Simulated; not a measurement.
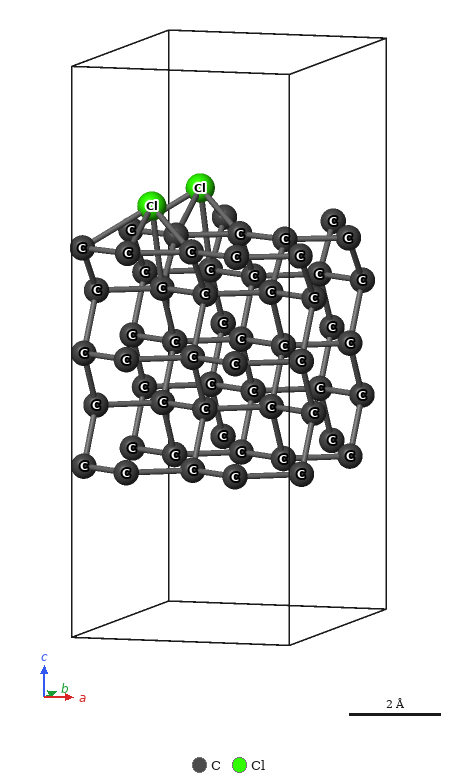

Figure 1. The starting structure (ball-and-stick view of the 1 × 2 repeat of the cell, with the vacuum cut short, seen slightly off an axis). An atom can appear more than once, as a periodic image.

Geometry relaxation, with input and output: C₂₀Cl (part 1 of 5)

System: C₂₀Cl (slab, 21 atoms in the cell).
Method: DFT PBE, scalar-relativistic, plane waves, PAW, PAW set soft_1, spin-polarised.

The structure derives from an entry of the Crystallography Open Database. The input holds or restrains some coordinates. Forces given for the steps count only the free coordinates.

**The input**
```yaml
crystal:
  lattice:
    - [5.0509324483, 0.0, 0.0]
    - [0.0, 3.5715485855, 0.0]
    - [0.0, 0.0, 20.3790411838]
  atoms:
    - { symbol: C, position: [0.25, 0.0, 0.1962800882] }
    - { symbol: C, position: [0.75, 0.0, 0.1962800882] }
    - { symbol: C, position: [0.0, 0.25, 0.1962800882] }
    - { symbol: C, position: [0.5, 0.25, 0.1962800882] }
    - { symbol: C, position: [0.0, 0.5, 0.2582424298] }
    - { symbol: C, position: [0.5, 0.5, 0.2582424298] }
    - { symbol: C, position: [0.25, 0.75, 0.2582424298] }
    - { symbol: C, position: [0.75, 0.75, 0.2582424298] }
    - { symbol: C, position: [0.25, 0.0024640196, 0.3199149154] }
    - { symbol: C, position: [0.75, 0.0024640196, 0.3199149154] }
    - { symbol: C, position: [0.0, 0.2475359804, 0.3199149154] }
    - { symbol: C, position: [0.5, 0.2475359804, 0.3199149154] }
    - { symbol: C, position: [0.0, 0.5097084332, 0.3835991953] }
    - { symbol: C, position: [0.5, 0.5097084332, 0.3835991953] }
    - { symbol: C, position: [0.25, 0.7402915668, 0.3835991953] }
    - { symbol: C, position: [0.75, 0.7402915668, 0.3835991953] }
    - { symbol: C, position: [0.25, 0.029493191, 0.4356947466] }
    - { symbol: C, position: [0.75, 0.029493191, 0.4356947466] }
    - { symbol: C, position: [0.0, 0.220506809, 0.4356947466] }
    - { symbol: C, position: [0.5, 0.220506809, 0.4356947466] }
    - { symbol: Cl, position: [0.25, 0.529493191, 0.4775918644], spin: 1.0 }
basis:
  ecutwfc: 420
kpoints:
  mp_grid: { grid: [5, 8, 1] }
hamiltonian:
  xc: pbe
  pseudopotentials: { kind: paw, paw: { folder: soft_1 } }
scf:
  occupations: { method: gaussian, width: 0.05 }
output:
  forces: true
  eigenvalues: true
  populations: true
  write_density: true
  write_potential: true
  elf: true
  volumetric_format: npy
magnetization:
  spin_polarized: true
relax:
  adjacent_minimum: "off"
  f_tol: 0.025
  max_steps: 16
  constraints:
    - { sites: [0, 1, 2, 3, 4, 5, 6, 7, 8, 9, 10, 11, 12, 13, 14, 15, 16, 17, 18, 19] }
    - { sites: [20], fix: xy }
efield:
  axis: 3
  dipole_correction: true
  ramp_width: 0.04
```

Launch command:
```bash
dft run input.yaml --threads 2 --pin off --max-ram 6144MiB --backend cpu --events-out ev --progress --plain --runs-dir out
```

**The program's output**
```
Engine: dft, x86_64-unknown-linux-gnu
Pseudopotentials: kind: paw
Pseudopotential: C, paw, valence charge 4, recommended cutoff 420 eV (normal), [file]
Pseudopotential: Cl, paw, valence charge 7, recommended cutoff 420 eV (normal), [file]
Functional definition: PBE
  parameter kappa = 0.804
  parameter beta = 0.06672455060314922
  exchange = pbe_x(kappa = kappa, mu = beta*pi^2/3)
  correlation = pbe_c(beta = beta)
Crystal: 21 atoms, lattice volume = 367.631 Å³
Basis set: ecut = 420 eV, 7175 PW (Γ), exchange–correlation on 72×48×288 points (8 copies of the dense FFT grid, shifted against one another)
Bands: 65, of which v1, the nominal top of the filled ones, is band 44 counted from 1 (43 counted from 0)
Symmetry: 2 space group operations
k-points: 15 of 40 (time reversal used)
Non-local potential: C, projectors of the file, l = 0: 2, l = 1: 2, l = 2: 1
Non-local potential: Cl, projectors of the file, l = 0: 2, l = 1: 2, l = 2: 1
PAW form: soft (Blöchl's): semilocal exchange-correlation on the pseudo side does not see the compensation charge
PAW one-centre angular grid: C, 110 points (default); XC on 64 Gauss nodes
PAW one-centre angular grid: Cl, 110 points (default); XC on 64 Gauss nodes
Initial density: superposition of atomic densities (neutral atoms: chi_scale 0, normalization atom)
Starting moments: Σ|m| = 1 μB on 1 of 21 sites
Initial wavefunctions: pseudopotential atomic-orbital guess
Functional: x = pbe(κ = 0.804, μ = 0.2195149727645171), c = pbe(β = 0.06672455060314922)
```

The PBE relaxation behind this (21 atoms in its input) took 7.5 min (wall time) on 2 threads of Intel Xeon Platinum 8259CL (Skylake/Cascade Lake), with a peak memory of 1.1 GiB. The host was shared, so the time is rough. The program was a development build.
